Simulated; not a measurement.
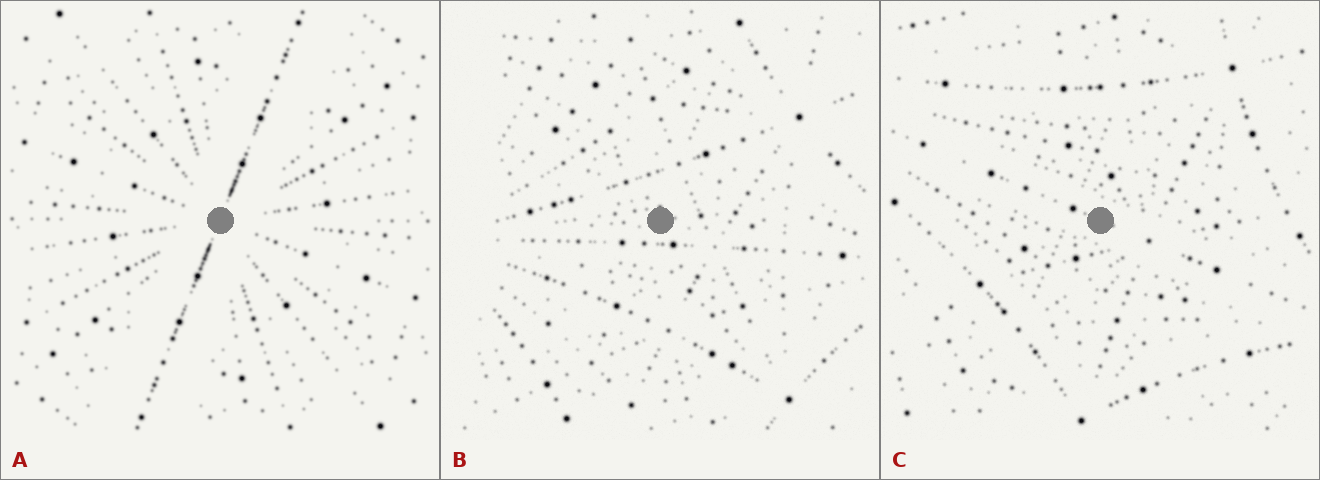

Simulated back-reflection Laue patterns (white X-rays, 0.45 to 2.2 Å, flat plate covering ±45° about the beam, kinematic intensities, seen from the source). Crystal: CeSbRh, space group Pnma (No. 62), a = 7.422 Å, b = 4.625 Å, c = 7.877 Å. Structure: the input geometry of an electronic-structure calculation (not necessarily at equilibrium).

Question: The directions [100], [110], [111] point towards the source, in some order. Which is which?

Answer: A: [100], symmetry 2mm (a twofold axis with two mirror lines). B: [111], symmetry 1 (no symmetry). C: [110], symmetry m (one mirror line). The Laue class is mmm.

Timing: the run behind this (12 atoms in its input, 2 SCF iterations) was stopped at its time limit after 12 min of wall time on 2 threads (processor not recorded). The program was a development build.
